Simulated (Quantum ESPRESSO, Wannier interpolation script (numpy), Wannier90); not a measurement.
# Fe3Ge: anomalous Hall and Nernst conductivities from Wannier functions, part 3 of 3

Aim: the intrinsic anomalous Hall and Nernst conductivities of Fe3Ge, and how far they are converged.

Quantum ESPRESSO and Wannier90; PBE, plane waves, spinors with spin–orbit coupling; Wannier interpolation.

So far. Step 2 (The state with spin–orbit coupling): The run ends ferromagnetic, in the typed pattern.

## Step 9: Berry-phase sums

Level of this step: Wannier interpolation of PBE plane-wave DFT on spinors with spin-orbit coupling, PseudoDojo norm-conserving fully relativistic potentials; rigid bands, intrinsic parts; majority spin along the axis (Wannier interpolation script (numpy)).

Now the model is summed over the zone. Several meshes show the convergence; the finer ones use the symmetry of the state to skip equivalent points.

A script takes Wannier90's subspace and gauge as they are, with no iterations of its own, and reads the exact spin matrices. Pairs of states closer than 0.02 eV are damped in the spin and orbital sums (the key broadening serves the optics alone). Meshes are rounded to multiples of the Wannier mesh, and the results are averaged over the point group, which imposes its zeros and equalities. Vectors are given as (σ_yz, σ_zx, σ_xy). The axis is that of the majority spin, which the programs print as a positive magnetization (up less down electrons); the magnetic moment of electrons points against their spin, so papers that count along it give the other sign.

The input, berry.in:

```
seed = w
model = wannier90
reduce_mesh = true
fermi_energy = 18.72420
temperature = 300
threads = 4
electrons = 28
moments = 0.000 0.000 2.570  0.000 -0.000 1.730  0.000 -0.000 1.730  0.000 0.000 -0.063
meshes = 20 20 20  44 44 44  64 64 64
outer_window = 6.58 62.08
frozen_window = 6.58 21.72
broadening = 0.05
plane = -0.5 -0.5 -0.0  1 0 0  0 1 0
plane_points = 61
node_window = 0.2
node_mesh = 10
```

Launch:

```
$ python berry.py berry.in
```

Log:

```text
Wannier interpolation of Berry-phase quantities

 bands 126, functions 62, k-points 64 (4 4 4), neighbours 8
 states in the outer window: 109 to 123; frozen: 34 to 38
 subspace: Omega_I = 37.9948 A^2 [...]; least singular value of the projections 2.63e-01; [...]; share on the trial orbitals 0.9723
 total spread 46.8608 A^2
   n      centre (A)                     spread (A^2)
   1    2.2932    3.0787    2.8102     0.8998
   2    2.2189    2.8795    2.8795     0.8970
   3    2.8295    2.9169    3.4989     0.8855
   4    2.8722    2.8781    2.2180     0.8959
   5    3.5058    2.9636    2.8800     0.8867
   6    3.5329    2.8738    2.8735     0.8965
[...]
sums are averaged over 16 operations of the point group (8 with time reversal)
 Fermi level of the model for 28 electrons at 300 K: 18.7149 eV (-9 meV from the typed one)
 model ready

 anomalous Hall conductivity at the Fermi level (S/cm)
   mesh            T = 0: yz          zx          xy    |  T: yz          zx          xy       points summed
   20   20   20          0.0         0.0      -377.9  |         0.0         0.0      -390.2      8000
   44   44   44          0.0         0.0      -489.5  |         0.0         0.0      -449.1      8064
   64   64   64          0.0         0.0      -440.6  |         0.0         0.0      -392.8     22336
 mesh 20 20 20: spin Hall z:xy x:yz y:zx      15.6    -123.9      64.0; orbital    1604.6    1635.2    1619.5; Nernst   0.000   0.000  -0.337
 mesh 44 44 44: spin Hall z:xy x:yz y:zx       0.9     -84.8      70.3; orbital    1607.8    1626.1    1608.3; Nernst   0.000   0.000  -0.744
 mesh 64 64 64: spin Hall z:xy x:yz y:zx       1.3     -85.7      64.4; orbital    1598.7    1618.4    1603.1; Nernst   0.000   0.000  -0.273
 largest part removed by the averaging on the shifted mesh 20 20 20 (noise of model and mesh): ahc 38, shc 85, ohc 26

 at the Fermi level, T = 300 K: states below 28.000, density of states 3.388 /eV a cell
 anomalous Nernst conductivity yz zx xy (A/(m K)):     0.000     0.000    -0.273
 plasma energies xx yy zz (eV):    4.950    4.950    4.956
 spin moment of the model (muB):    0.000    0.000    5.995
 orbital moment about the atoms (muB):   0.0000   0.0000   0.1730
 spin Hall conductivity ((hbar/e) S/cm); rows current, columns field
   x         0.0        0.0        0.0
             0.0        0.0      -85.7
             0.0      -64.4        0.0
   y         0.0        0.0       85.7
             0.0        0.0        0.0
            64.4        0.0        0.0
   z         0.0        1.3        0.0
            -1.3        0.0        0.0
             0.0        0.0        0.0
 orbital (atom-centred) Hall conductivity ((hbar/e) S/cm); rows current, columns field
   x         0.0        0.0        0.0
             0.0        0.0     1618.4
             0.0    -1603.1        0.0
   y         0.0        0.0    -1618.4
             0.0        0.0        0.0
          1603.1        0.0        0.0
   z         0.0     1598.7        0.0
         -1598.7        0.0        0.0
             0.0        0.0        0.0
[...]
curvature map on 61 x 61 points: largest |Omega| x y z (A^2)     1673.0     1695.9     1685.7

 touching points of neighbouring bands within 0.2 eV: 40 found (the search isn't exhaustive)
    k (fractional)              lower band  E-EF (eV)  Chern number
   0.0095   0.2473   0.2576       26      -0.067 line or unresolved
  -0.0107   0.3359  -0.3428       29      -0.077 line or unresolved
   0.2440   0.0103   0.2542       26      -0.053 line or unresolved
   0.0279   0.4230   0.4029       28      -0.118 line or unresolved
   0.0100  -0.3359   0.3426       29      -0.077 line or unresolved
  -0.3361   0.0083   0.3423       29      -0.077 line or unresolved
  -0.2519   0.0099  -0.2414       26      -0.080 line or unresolved
   0.3216  -0.3530  -0.0331       29      -0.075 line or unresolved
   0.3334  -0.0129  -0.3449       29      -0.077 line or unresolved
  -0.3383   0.3397   0.0028       29      -0.078 line or unresolved
   0.2373  -0.4602   0.3020       28      -0.022 line or unresolved
  -0.4620   0.2347   0.3033       28      -0.012 line or unresolved
  -0.0438   0.4028   0.3521       29      -0.090 line or unresolved
   0.3610   0.3110  -0.3269       29      -0.074 line or unresolved
   0.4006   0.0373   0.4303       29      -0.080 line or unresolved
   0.3341  -0.3203   0.3432       29      -0.080 line or unresolved
  -0.3208   0.3367   0.3475       29      -0.079 line or unresolved
  -0.3645  -0.3658  -0.3698       28      -0.062       -1
  -0.1912   0.0014   0.3120       28      -0.086 line or unresolved
   0.0015  -0.1933   0.3117       28      -0.088 line or unresolved
   0.3950  -0.0571   0.3465       29      -0.086 line or unresolved
  -0.0016   0.3107  -0.1897       28      -0.084 line or unresolved
   0.3102  -0.0017  -0.1943       28      -0.087 line or unresolved
   0.3643   0.3656   0.3694       28      -0.061       +1
   0.4116   0.3928   0.0128       29      -0.080 line or unresolved
  -0.4035  -0.3860   0.0035       29      -0.085 line or unresolved
  -0.0620  -0.4032  -0.4577       29      -0.086 line or unresolved
  -0.3997  -0.0487  -0.4473       29      -0.090 line or unresolved
   0.4384   0.2202   0.2204       27       0.045 line or unresolved
   0.2173   0.4390   0.2172       27       0.044 line or unresolved
  -0.2212  -0.4394  -0.2211       27       0.044 line or unresolved
  -0.4383  -0.2171  -0.2172       27       0.045 line or unresolved
   0.1326   0.1327   0.4588       27      -0.089       +1
  -0.0098   0.2549   0.2444       26      -0.090 line or unresolved
  -0.3256  -0.3256  -0.4602       27      -0.092       +1
   0.3430   0.3330  -0.3195       29      -0.082 line or unresolved
   0.0002   0.2206  -0.2184       27       0.044 line or unresolved
  -0.1320  -0.1319  -0.4582       27      -0.090       -1
   0.2191   0.0000  -0.2201       27       0.044 line or unresolved
  -0.0001  -0.2189   0.2201       27       0.044 line or unresolved

 done
```

The model follows the run's bands within 1.5 eV of the Fermi energy to 8.3 meV r.m.s. and 70 meV at worst, inside the 50 and 400 meV that were set as limits.

On the meshes from coarse to fine the Hall conductivity along the spin axis at 300 K reads -390, -449 and -393 S/cm. The last step changes it by about 14 %, so the sum is not converged.

On the meshes from coarse to fine the spin Hall component z:xy at 300 K reads 16, 1 and 1 (hbar/e) S/cm. The value is small.

T = 300 K, mesh [64, 64, 64]. Table of anomalous Hall conductivity, xy by shift of the Fermi energy, zero at the neutral filling:

| shift of the Fermi energy (eV) | anomalous Hall conductivity, xy (S/cm) |
| --- | --- |
| -1.4 | -320 |
| -1.2 | -395 |
| -1.0 | 68.4 |
| -0.8 | -514 |
| -0.6 | -1654 |
| -0.4 | -1314 |
| -0.2 | -575 |
| 0.0 | -393 |
| 0.2 | -139 |
| 0.4 | -123 |
| 0.6 | -58.8 |
| 0.8 | -90.2 |
| 1.0 | 237 |
| 1.2 | 627 |
| 1.4 | 984 |

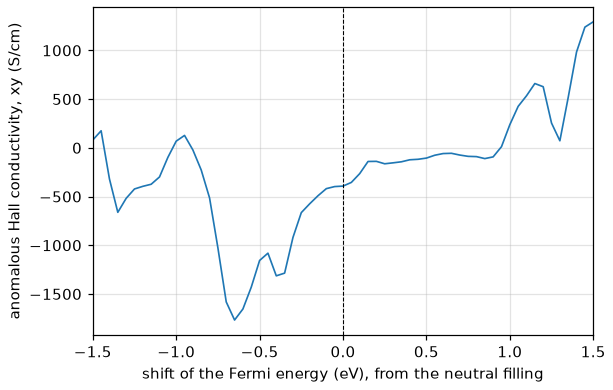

Anomalous Hall conductivity, xy, plotted against shift of the Fermi energy.

T = 300 K, mesh [64, 64, 64]. Spin Hall conductivity, z:xy against shift of the Fermi energy, zero at the neutral filling:

| shift of the Fermi energy (eV) | spin Hall conductivity, z:xy ((hbar/e) S/cm) |
| --- | --- |
| -1.4 | -36.1 |
| -1.2 | -15.2 |
| -1.0 | -103 |
| -0.8 | -139 |
| -0.6 | 545 |
| -0.4 | -343 |
| -0.2 | -50.9 |
| 0.0 | 1.30 |
| 0.2 | 62.5 |
| 0.4 | 108 |
| 0.6 | 70.9 |
| 0.8 | 21.9 |
| 1.0 | -251 |
| 1.2 | 74.8 |
| 1.4 | 32.3 |

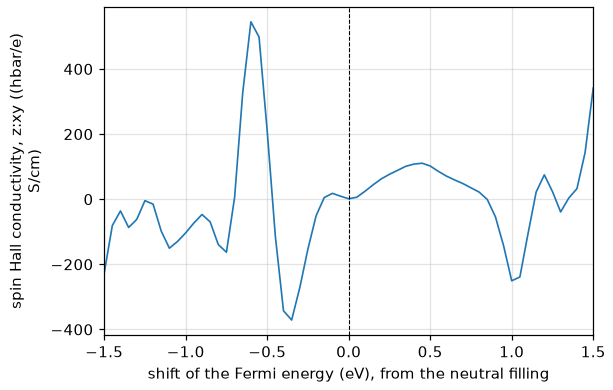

Spin Hall conductivity, z:xy against shift of the Fermi energy.

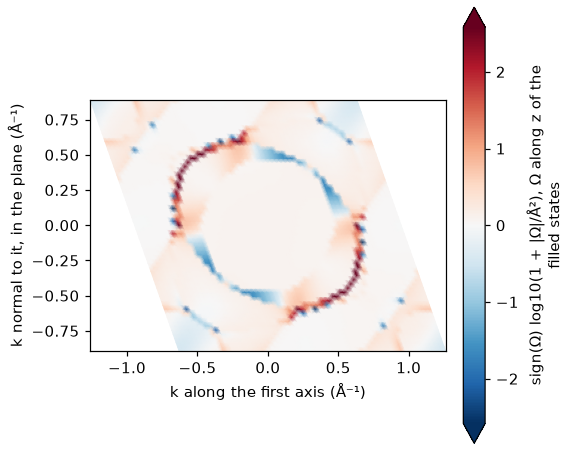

Sign(Ω) log10(1 + |Ω|/Å²), Ω along z of the filled states over k along [1.0, 0.0, 0.0] and k along [0.0, 1.0, 0.0].

Touching points found near the Fermi energy:

| k1 | k2 | k3 | lower band of the model | E - EF (eV) | Chern number (0: line or unresolved) |
| --- | --- | --- | --- | --- | --- |
| 0.0095 | 0.2473 | 0.2576 | 26 | -0.067 | 0 |
| -0.0107 | 0.3359 | -0.3428 | 29 | -0.077 | 0 |
| 0.244 | 0.0103 | 0.2542 | 26 | -0.053 | 0 |
| 0.0279 | 0.423 | 0.4029 | 28 | -0.118 | 0 |
| 0.01 | -0.3359 | 0.3426 | 29 | -0.077 | 0 |
| -0.3361 | 0.0083 | 0.3423 | 29 | -0.077 | 0 |
| -0.2519 | 0.0099 | -0.2414 | 26 | -0.08 | 0 |
| 0.3216 | -0.353 | -0.0331 | 29 | -0.075 | 0 |
| 0.3334 | -0.0129 | -0.3449 | 29 | -0.077 | 0 |
| -0.3383 | 0.3397 | 0.0028 | 29 | -0.078 | 0 |
| 0.2373 | -0.4602 | 0.302 | 28 | -0.022 | 0 |
| -0.462 | 0.2347 | 0.3033 | 28 | -0.012 | 0 |
| -0.0438 | 0.4028 | 0.3521 | 29 | -0.09 | 0 |
| 0.361 | 0.311 | -0.3269 | 29 | -0.074 | 0 |
| 0.4006 | 0.0373 | 0.4303 | 29 | -0.08 | 0 |
| 0.3341 | -0.3203 | 0.3432 | 29 | -0.08 | 0 |
| -0.3208 | 0.3367 | 0.3475 | 29 | -0.079 | 0 |
| -0.3645 | -0.3658 | -0.3698 | 28 | -0.062 | -1 |
| -0.1912 | 0.0014 | 0.312 | 28 | -0.086 | 0 |
| 0.0015 | -0.1933 | 0.3117 | 28 | -0.088 | 0 |
| 0.395 | -0.0571 | 0.3465 | 29 | -0.086 | 0 |
| -0.0016 | 0.3107 | -0.1897 | 28 | -0.084 | 0 |
| 0.3102 | -0.0017 | -0.1943 | 28 | -0.087 | 0 |
| 0.3643 | 0.3656 | 0.3694 | 28 | -0.061 | 1 |
| 0.4116 | 0.3928 | 0.0128 | 29 | -0.08 | 0 |
| -0.4035 | -0.386 | 0.0035 | 29 | -0.085 | 0 |
| -0.062 | -0.4032 | -0.4577 | 29 | -0.086 | 0 |
| -0.3997 | -0.0487 | -0.4473 | 29 | -0.09 | 0 |
| 0.4384 | 0.2202 | 0.2204 | 27 | 0.045 | 0 |
| 0.2173 | 0.439 | 0.2172 | 27 | 0.044 | 0 |
| -0.2212 | -0.4394 | -0.2211 | 27 | 0.044 | 0 |
| -0.4383 | -0.2171 | -0.2172 | 27 | 0.045 | 0 |
| 0.1326 | 0.1327 | 0.4588 | 27 | -0.089 | 1 |
| -0.0098 | 0.2549 | 0.2444 | 26 | -0.09 | 0 |
| -0.3256 | -0.3256 | -0.4602 | 27 | -0.092 | 1 |
| 0.343 | 0.333 | -0.3195 | 29 | -0.082 | 0 |
| 2.00e-4 | 0.2206 | -0.2184 | 27 | 0.044 | 0 |
| -0.132 | -0.1319 | -0.4582 | 27 | -0.09 | -1 |
| 0.2191 | 0 | -0.2201 | 27 | 0.044 | 0 |
| -1.00e-4 | -0.2189 | 0.2201 | 27 | 0.044 | 0 |

## Step 10: Spin Hall conductivity by postw90

postw90 gives one component by its own formula, as a check of size and sign.

The input, w.win:

```
(the same file with)
berry = true
berry_task = shc
shc_method = qiao
berry_kmesh = 12 12 12
shc_alpha = 1
shc_beta = 2
shc_gamma = 3
kubo_adpt_smr = false
kubo_smr_fixed_en_width = 0.1
fermi_energy_min = 17.7242
fermi_energy_max = 19.7242
fermi_energy_step = 0.1
```

Launch:

```
$ OMP_NUM_THREADS=1 mpirun -n 4 postw90.x w > shc.out
```

Log:

```text
[excerpt: banners, tables of k-points and intermediate centres left out]
                                    SYSTEM
                                    ------
                              Lattice Vectors (Ang)
                    a_1     0.000000   2.875585   2.875585
                    a_2     2.875585   0.000000   2.875585
                    a_3     2.875585   2.875585   0.000000
                   Unit Cell Volume:      47.55638  (Ang^3)
                        Reciprocal-Space Vectors (Ang^-1)
                    b_1    -1.092505   1.092505   1.092505
                    b_2     1.092505  -1.092505   1.092505
                    b_3     1.092505   1.092505  -1.092505
 *----------------------------------------------------------------------------*
 |   Site       Fractional Coordinate          Cartesian Coordinate (Ang)     |
 +----------------------------------------------------------------------------+
 | fe   1   0.50000   0.50000   0.50000   |    2.87559   2.87559   2.87559    |
 | fe   2   0.25000   0.25000   0.25000   |    1.43779   1.43779   1.43779    |
 | fe   3   0.75000   0.75000   0.75000   |    4.31338   4.31338   4.31338    |
 | ge   1   0.00000   0.00000   0.00000   |    0.00000   0.00000   0.00000    |
 *----------------------------------------------------------------------------*
 *-------------------------------- POSTW90 -----------------------------------*
 |  Number of Wannier Functions               :                62             |
 |  Number of electrons per state             :                 1             |
 |  Scissor shift applied to conduction bands :             0.000             |
 |  Number of valence bands                   :       not defined             |
 |  Fermi energy     :      21 steps from   17.724 to   19.724 eV             |
[... cut ...]
 | Completeness relation is fully satisfied [Eq. (B1), PRB 56, 12847 (1997)]  |
 +----------------------------------------------------------------------------+
 |                  b_k Vectors (Ang^-1) and Weights (Ang^2)                  |
 |                  ----------------------------------------                  |
 |            No.         b_k(x)      b_k(y)      b_k(z)        w_b           |
 |            ---        --------------------------------     --------        |
 +----------------------------------------------------------------------------+
 |                           b_k Directions (Ang^-1)                          |
 |                           -----------------------                          |
 |            No.           x           y           z                         |
 |            ---        --------------------------------                     |
 +----------------------------------------------------------------------------+
 Reading restart information from file w.chk :
 written on   at 21:53:11 ... done
 Reading overlaps from w.mmn in get_AA_R
 Computed and read Wannier centres different. This can happen for guiding_centres=T
 Reading spin matrices from w.spn in get_SS_R : Created
 Reading spin matrices from w.spn in get_SHC_R : Created
 Reading overlaps from w.mmn in get_SHC_R
 Properties calculated in module  b e r r y
   * Spin Hall Conductivity
     Qiao's SHC (Phys.Rev.B 98.214402)
     Fermi energy scan
 Calculation started
 Interpolation grid: 12 12 12
 Using fixed smearing
       fixed smearing width    0.100 eV
 Output data files related to Spin Hall conductivity:
   * w-shc-fermiscan.dat
 All done: postw90 exiting
```

Hardware: 4 MPI ranks.

T = 0 K, mesh [12, 12, 12]. Spin Hall conductivity, z:xy against shift of the Fermi energy, zero at the Fermi energy typed for the model:

| shift of the Fermi energy (eV) | spin Hall conductivity, z:xy ((hbar/e) S/cm) |
| --- | --- |
| -1.000 | -73.2 |
| -0.900 | -53.3 |
| -0.800 | -149 |
| -0.700 | 41.7 |
| -0.600 | 500 |
| -0.500 | -15.3 |
| -0.400 | -218 |
| -0.300 | -251 |
| -0.200 | -41.5 |
| -0.100 | -8.5 |
| 0.000 | -2.1 |
| 0.100 | 10 |
| 0.200 | 46.6 |
| 0.300 | 53.4 |
| 0.400 | 53.6 |
| 0.500 | 55.9 |
| 0.600 | 27 |
| 0.700 | 16.2 |
| 0.800 | 2.2 |
| 0.900 | -53.6 |
| 1.000 | -154 |

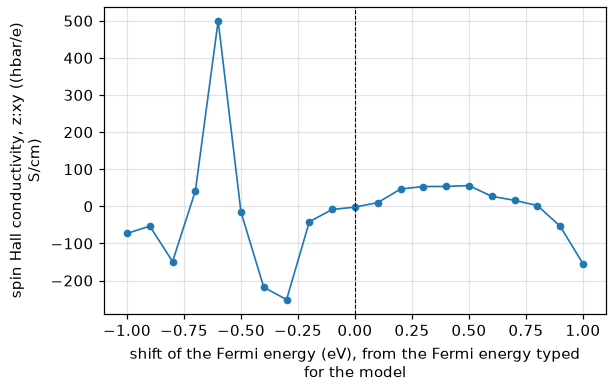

Spin Hall conductivity, z:xy against shift of the Fermi energy.

The scan is centred on the Fermi energy typed for the model. At zero temperature and on this coarse mesh it is a rough check: at zero shift it gives -2.1, and the dense sum at 300 K gave 1.3 for this component. The two also damp close pairs of states differently (0.1 and 0.02 eV), which matters where spin–orbit splittings are that small.

## Step 11: What came out

* state: ferromagnetic
* anomalous Hall conductivity at 300 K (yz, zx, xy): 0, 0, -393 S/cm
* anomalous Nernst conductivity at 300 K: 0, 0, -0.27 A/(m K), in doubt
* spin Hall conductivity z:xy (spin:current,field) at 300 K: 1 (hbar/e) S/cm
* Wannier functions: 62, miss along the path 8.3 meV r.m.s. near the Fermi energy

In words: At 300 K the intrinsic Hall conductivity along the spin axis is -393 S/cm (in doubt, see below). The spin Hall conductivity z:xy is 1 (hbar/e) S/cm (in doubt, see below). In doubt: the Hall value (not converged in the mesh), the Nernst value (not converged in the mesh; not checked against a second model) and the spin Hall value (on the coarsest mesh the averaging over the point group removed a part that isn't small against it). A shift of the Fermi energy by ±0.1 eV moves the largest component between -419 and -265 S/cm. The curvature is concentrated in small spots (up to 1686 Å² on the map), which is why the sums need dense meshes. The search found 5 touching points with a Chern number within 0.2 eV of the Fermi energy; their charges sum to +1, so the list is not whole. In the results only the spin Hall component with the spin along the moments is given; where spin–orbit splittings are small, it also hangs on the damping of close pairs (0.02 eV here). Only the intrinsic part is computed; wherever there are carriers, scattering adds side-jump and skew parts of either sign. The typed magnetic state was kept; it was not shown to be the lowest, and a real sample may order otherwise. The cell comes from a database of computed structures and need not be a phase that has been made.

[Logs and program files are shortened in this print: banners, set-up blocks, solver, clock and traceback lines can be left out without a mark of their own.]

[Logs are printed without paths, hosts, clocks, repeated set-up lines and the standing remarks that a program may print on its own settings, such as how far it seeks lower states.]

[Hosts, paths, dates, database ids (printed as entryN), source tags and the programs' standing remarks are cut or masked in the printed files.]

[Where a cell is said to come from a database of computed structures, the database is the Materials Project.]

[Lattice constants of own cells that a recipe calls measured were typed without a cited source.]

[This study's Quantum ESPRESSO runs used version 7.5.]
